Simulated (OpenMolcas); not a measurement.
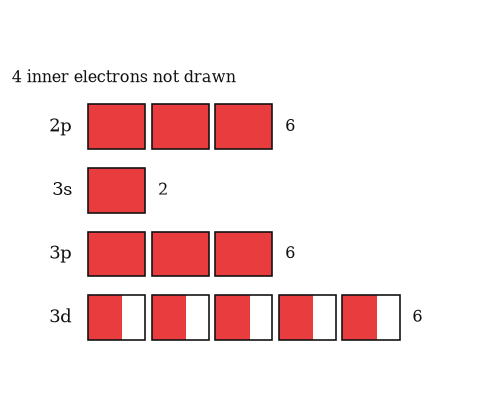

The outer shells of the leading configuration of the lowest level: a box for each of the 2l + 1 orbitals, shaded by the share of the shell that is filled, with the electron count at the right.

Multiconfigurational calculation: Co³⁺ (part 1 of 2)

- system: Co³⁺, among 6 point charges of −2 e at 1.72 Å, tetragonal octahedron (D4h), axial distortion 1.06, whose field is part of the energies.
- method: state-averaged CASSCF, active space 6 electrons in the shell 3d, basis ANO-RCC-VDZP, DKH2 scalar Hamiltonian, spin-orbit coupling by RASSI with atomic mean-field integrals (OpenMolcas)

### Input file
```
&GATEWAY
Coord
1

Co 0.0 0.0 0.0
Basis=ANO-RCC-VDZP
Group=XYZ
NoMove
AngMom=0.0 0.0 0.0
AMFI
XField
3 Angstrom 0
1.720000 0.000000 0.000000 -2.000000
0.000000 1.720000 0.000000 -2.000000
0.000000 0.000000 1.823200 -2.000000
&SEWARD
&RASSCF
FileOrb=start.orb
Symmetry=1
Spin=5
nActEl=6 0 0
Inactive=3 6
Ras2=5 0
CIRoot=5 5 1
SDav=5
CIMx=300
Iter=120 100
PrWF=0.3
OrbListing=Nothing
MaxOrb=0
SupSym
1
10 4 5 6 7 8 11 12 13 14 15
0
>>> COPY $Project.JobIph JOB001
&RASSCF
FileOrb=start.orb
Symmetry=1
Spin=3
nActEl=6 0 0
Inactive=3 6
Ras2=5 0
CIRoot=45 45 1
SDav=45
CIMx=300
Iter=120 100
PrWF=0.3
OrbListing=Nothing
MaxOrb=0
SupSym
1
10 4 5 6 7 8 11 12 13 14 15
0
>>> COPY $Project.JobIph JOB002
&RASSCF
FileOrb=start.orb
Symmetry=1
Spin=1
nActEl=6 0 0
Inactive=3 6
Ras2=5 0
CIRoot=50 50 1
SDav=50
CIMx=300
Iter=120 100
PrWF=0.3
OrbListing=Nothing
MaxOrb=0
SupSym
1
10 4 5 6 7 8 11 12 13 14 15
0
>>> COPY $Project.JobIph JOB003
&RASSI
NrOfJobIphs=3 5 45 50
1 2 3 4 5
1 2 3 4 5 6 7 8 9 10 11 12 13 14 15 16 17 18 19 20 21 22 23 24 25 26 27
28 29 30 31 32 33 34 35 36 37 38 39 40 41 42 43 44 45
1 2 3 4 5 6 7 8 9 10 11 12 13 14 15 16 17 18 19 20 21 22 23 24 25 26 27
28 29 30 31 32 33 34 35 36 37 38 39 40 41 42 43 44 45 46 47 48 49 50
IphNames
JOB001
JOB002
JOB003
EJob
SpinOrbit
DIPRint=1.0
SOCoupling=1000.0
Subsets=2
Property=9
'ANGMOM' 1 'ANGMOM' 2 'ANGMOM' 3 'MLTPL  1' 1 'MLTPL  1' 2 'MLTPL  1' 3
'AMFI' 1 'AMFI' 2 'AMFI' 3
SOProperty=3
'ANGMOM' 1 'ANGMOM' 2 'ANGMOM' 3
```

The file start.orb holds starting orbitals from an earlier step. A driver script formed the levels outside the program, from RASSI's spin-orbit matrix and the active-space energies, averaged over the components of each term or state.

### The program's output (extracts)
```
--- SEWARD ---
Basis set label: CO.ANO-RCC...5S4P2D1F.

      Electronic valence basis set:
      ------------------
      Associated Effective Charge  27.000000 au
      Associated Actual Charge     27.000000 au
      Nuclear Model: Point charge

      Shell  nPrim  nBasis  Cartesian Spherical Contaminant
         s      21       5        X
         p      15       4        X
         d      10       2                 X
         f       6       1                 X
                  Relativistic Douglas-Kroll-Hess integrals:
                    - DKH order of Hamiltonian: 2
                    - DKH order of Properties : 0
                  Atomic mean-field integrals
--- RASSCF ---
Wave function specifications:
      -----------------------------

      Number of closed shell electrons          18
      Number of electrons in active shells       6
      Max number of holes in RAS1 space          0
      Max nr of electrons in RAS3 space          0
      Number of inactive orbitals                9
      Number of active orbitals                  5
      Number of secondary orbitals              20
      Spin quantum number                      2.0
      State symmetry                             1
Orbital specifications:
      -----------------------

      Symmetry species                           1   2
                                                ag  au
      Frozen orbitals                            0   0
      Inactive orbitals                          3   6
      Active orbitals                            5   0
      RAS1 orbitals                              0   0
      RAS2 orbitals                              5   0
      RAS3 orbitals                              0   0
      Secondary orbitals                         7  13
      Deleted orbitals                           0   0
      Number of basis functions                 15  19
      Number of CSFs                             5
      Number of root(s) required                 5
      Iter CI   SX   CI       RASSCF       Energy    max ROT     max BLB   max BLB  Level Ln srch  Step   QN
          iter iter root      energy       change     param      element    value   shift minimum  type update
 Nr of preliminary CI iterations:   1
      Total energies have been shifted. Add                -1000.00 au
        1   1    6    0  -400.40223785    0.00E+00  -1.86E-01*   8  15 1  5.20E-01*  0.00   0.00    SX    NO
        2   1    6    0  -400.66126393   -2.59E-01*  8.73E-02    6  12 2  3.55E-01*  0.00   0.00    SX    NO
        3   1    6    0  -400.69083231   -2.96E-02* -6.55E-02    4  10 2 -1.80E-01*  0.00   0.00    SX    NO
        4   1    6    0  -400.70666382   -1.58E-02*  4.71E-02    6  12 2  1.40E-01*  0.00   0.00    SX    NO
        5   1    6    0  -400.71254634   -5.88E-03* -1.87E-02    4  10 2 -1.01E-01*  0.00   0.57    LS   YES
        6   1    5    0  -400.72108203   -8.54E-03* -2.20E-03    4  11 1  6.31E-03*  0.00   1.09    QN   YES
        7   1    4    0  -400.72114772   -6.57E-05* -5.55E-05    6  12 2  7.55E-04*  0.00   0.99    QN   YES
        8   1    4    0  -400.72114791   -1.94E-07* -8.25E-06    6  12 2  9.10E-05   0.00   1.15    QN   YES
        9   1    2    0  -400.72114792   -3.57E-09   2.85E-07    5  11 2 -5.79E-07   0.00   1.00    QN   YES
      Convergence after  9 iterations
       10   1    2    0  -400.72114792   -2.50E-12   2.85E-07    5  11 2 -1.17E-07   0.00   1.00    QN   YES
      Natural orbitals and occupation numbers for root  1
      sym 1:   1.000000   2.000000   1.000000   1.000000   1.000000
      Natural orbitals and occupation numbers for root  2
      sym 1:   1.000000   2.000000   1.000000   1.000000   1.000000
      Natural orbitals and occupation numbers for root  3
      sym 1:   2.000000   1.000000   1.000000   1.000000   1.000000
::    RASSCF root number  1 Total energy:  -1400.73633643
::    RASSCF root number  2 Total energy:  -1400.73633643
::    RASSCF root number  3 Total energy:  -1400.72885185
::    RASSCF root number  4 Total energy:  -1400.70910665
::    RASSCF root number  5 Total energy:  -1400.69510823
--- RASSCF ---
Wave function specifications:
      -----------------------------

      Number of closed shell electrons          18
      Number of electrons in active shells       6
      Max number of holes in RAS1 space          0
      Max nr of electrons in RAS3 space          0
      Number of inactive orbitals                9
      Number of active orbitals                  5
      Number of secondary orbitals              20
      Spin quantum number                      1.0
      State symmetry                             1
Orbital specifications:
      -----------------------

      Symmetry species                           1   2
                                                ag  au
      Frozen orbitals                            0   0
      Inactive orbitals                          3   6
      Active orbitals                            5   0
      RAS1 orbitals                              0   0
      RAS2 orbitals                              5   0
      RAS3 orbitals                              0   0
      Secondary orbitals                         7  13
      Deleted orbitals                           0   0
      Number of basis functions                 15  19
      Number of CSFs                            45
      Number of root(s) required                45
      Iter CI   SX   CI       RASSCF       Energy    max ROT     max BLB   max BLB  Level Ln srch  Step   QN
          iter iter root      energy       change     param      element    value   shift minimum  type update
 Nr of preliminary CI iterations:   1
      Total energies have been shifted. Add                -1000.00 au
        1   1    3    0  -400.54256036    0.00E+00  -1.08E-02    8  15 1 -2.20E-02*  0.00   0.00    SX    NO
        2   1    5    0  -400.54308438   -5.24E-04*  6.13E-03    4  12 2 -2.26E-02*  0.00   0.00    SX    NO
        3   1    5    0  -400.54321615   -1.32E-04* -5.04E-03    6  11 2  1.43E-02*  0.00   0.00    SX    NO
        4   1    5    0  -400.54328799   -7.18E-05* -3.83E-03    4  12 2 -1.14E-02*  0.00   0.00    SX    NO
        5   1    5    0  -400.54333147   -4.35E-05* -1.65E-03    4  12 2  8.73E-03*  0.00   0.57    LS   YES
        6   1    4    0  -400.54339369   -6.22E-05*  1.51E-05    5  10 2  4.83E-05   0.00   1.01    QN   YES
        7   1    3    0  -400.54339369   -3.91E-09   4.73E-07    4  12 2 -2.89E-06   0.00   1.01    QN   YES
      Convergence after  7 iterations
        8   1    3    0  -400.54339369   -7.05E-12   4.73E-07    4  12 2 -5.13E-07   0.00   1.01    QN   YES
      Natural orbitals and occupation numbers for root  1
      sym 1:   1.862909   1.108575   1.854920   1.005751   0.167845
      Natural orbitals and occupation numbers for root  2
      sym 1:   1.862909   1.854920   0.167845   1.005751   1.108575
      Natural orbitals and occupation numbers for root  3
      sym 1:   1.062854   1.880295   0.142602   1.880295   1.033955
::    RASSCF root number  1 Total energy:  -1400.63372730
::    RASSCF root number  2 Total energy:  -1400.63372730
::    RASSCF root number  3 Total energy:  -1400.63017008
::    RASSCF root number  4 Total energy:  -1400.62289592
::    RASSCF root number  5 Total energy:  -1400.61941263
::    RASSCF root number  6 Total energy:  -1400.61941263
::    RASSCF root number  7 Total energy:  -1400.61230717
::    RASSCF root number  8 Total energy:  -1400.61186660
::    RASSCF root number  9 Total energy:  -1400.61186660
::    RASSCF root number 10 Total energy:  -1400.60286580
::    RASSCF root number 11 Total energy:  -1400.59879018
::    RASSCF root number 12 Total energy:  -1400.59642648
::    RASSCF root number 13 Total energy:  -1400.59642648
::    RASSCF root number 14 Total energy:  -1400.59572072
::    RASSCF root number 15 Total energy:  -1400.59454644
::    RASSCF root number 16 Total energy:  -1400.59069588
::    RASSCF root number 17 Total energy:  -1400.59069588
::    RASSCF root number 18 Total energy:  -1400.58091620
::    RASSCF root number 19 Total energy:  -1400.58020021
::    RASSCF root number 20 Total energy:  -1400.58020021
::    RASSCF root number 21 Total energy:  -1400.57812150
::    RASSCF root number 22 Total energy:  -1400.57812150
::    RASSCF root number 23 Total energy:  -1400.57803634
::    RASSCF root number 24 Total energy:  -1400.57246829
::    RASSCF root number 25 Total energy:  -1400.57198504
::    RASSCF root number 26 Total energy:  -1400.56564988
::    RASSCF root number 27 Total energy:  -1400.55913614
::    RASSCF root number 28 Total energy:  -1400.55190539
::    RASSCF root number 29 Total energy:  -1400.54934392
::    RASSCF root number 30 Total energy:  -1400.54934392
--- RASSCF ---
Wave function specifications:
      -----------------------------

      Number of closed shell electrons          18
      Number of electrons in active shells       6
      Max number of holes in RAS1 space          0
      Max nr of electrons in RAS3 space          0
      Number of inactive orbitals                9
      Number of active orbitals                  5
      Number of secondary orbitals              20
      Spin quantum number                      0.0
      State symmetry                             1
Orbital specifications:
      -----------------------

      Symmetry species                           1   2
                                                ag  au
      Frozen orbitals                            0   0
      Inactive orbitals                          3   6
      Active orbitals                            5   0
      RAS1 orbitals                              0   0
      RAS2 orbitals                              5   0
      RAS3 orbitals                              0   0
      Secondary orbitals                         7  13
      Deleted orbitals                           0   0
      Number of basis functions                 15  19
      Number of CSFs                            50
      Number of root(s) required                50
      Iter CI   SX   CI       RASSCF       Energy    max ROT     max BLB   max BLB  Level Ln srch  Step   QN
          iter iter root      energy       change     param      element    value   shift minimum  type update
 Nr of preliminary CI iterations:   1
      Total energies have been shifted. Add                -1000.00 au
        1   1    4    0  -400.45493243    0.00E+00  -4.80E-03    6  13 1 -1.00E-02*  0.00   0.00    SX    NO
        2   1    5    0  -400.45506247   -1.30E-04*  2.53E-03    4  12 2 -1.13E-02*  0.00   0.00    SX    NO
        3   1    5    0  -400.45509482   -3.23E-05* -2.11E-03    4  12 2  7.17E-03*  0.00   0.00    SX    NO
        4   1    5    0  -400.45511287   -1.81E-05*  1.61E-03    4  12 2 -5.76E-03*  0.00   0.00    SX    NO
        5   1    5    0  -400.45512374   -1.09E-05*  6.97E-04    4  12 2  4.41E-03*  0.00   0.56    LS   YES
        6   1    3    0  -400.45513968   -1.59E-05* -4.05E-06    6  13 1 -1.29E-05   0.00   1.00    QN   YES
        7   1    3    0  -400.45513968   -3.79E-10  -2.43E-07    4  12 2 -2.14E-06   0.00   1.06    QN   YES
      Convergence after  7 iterations
        8   1    3    0  -400.45513968   -3.64E-12  -2.43E-07    4  12 2 -2.56E-07   0.00   1.06    QN   YES
      Natural orbitals and occupation numbers for root  1
      sym 1:   1.924316   1.918785   0.103484   0.129100   1.924316
      Natural orbitals and occupation numbers for root  2
      sym 1:   1.013679   1.930735   0.997142   0.106009   1.952435
      Natural orbitals and occupation numbers for root  3
      sym 1:   1.952435   1.930735   0.106009   0.997142   1.013679
::    RASSCF root number  1 Total energy:  -1400.59651693
::    RASSCF root number  2 Total energy:  -1400.57938197
::    RASSCF root number  3 Total energy:  -1400.57938197
::    RASSCF root number  4 Total energy:  -1400.57707980
::    RASSCF root number  5 Total energy:  -1400.56133885
::    RASSCF root number  6 Total energy:  -1400.56133885
::    RASSCF root number  7 Total energy:  -1400.55957774
::    RASSCF root number  8 Total energy:  -1400.55495861
::    RASSCF root number  9 Total energy:  -1400.54618048
::    RASSCF root number 10 Total energy:  -1400.54584384
::    RASSCF root number 11 Total energy:  -1400.54559985
::    RASSCF root number 12 Total energy:  -1400.54028125
::    RASSCF root number 13 Total energy:  -1400.54028125
::    RASSCF root number 14 Total energy:  -1400.53949328
::    RASSCF root number 15 Total energy:  -1400.53482458
::    RASSCF root number 16 Total energy:  -1400.53379714
::    RASSCF root number 17 Total energy:  -1400.53379714
::    RASSCF root number 18 Total energy:  -1400.52322417
::    RASSCF root number 19 Total energy:  -1400.52305902
::    RASSCF root number 20 Total energy:  -1400.51732923
::    RASSCF root number 21 Total energy:  -1400.51661710
::    RASSCF root number 22 Total energy:  -1400.51661710
::    RASSCF root number 23 Total energy:  -1400.50770328
::    RASSCF root number 24 Total energy:  -1400.49990077
::    RASSCF root number 25 Total energy:  -1400.49990077
::    RASSCF root number 26 Total energy:  -1400.49681431
::    RASSCF root number 27 Total energy:  -1400.47980506
::    RASSCF root number 28 Total energy:  -1400.47352075
::    RASSCF root number 29 Total energy:  -1400.45874437
::    RASSCF root number 30 Total energy:  -1400.45861097
```

(Continued in part 2.) Outcome of the run: converged.

Timing: the OpenMolcas run behind this took 15 s on one thread (processor not recorded).
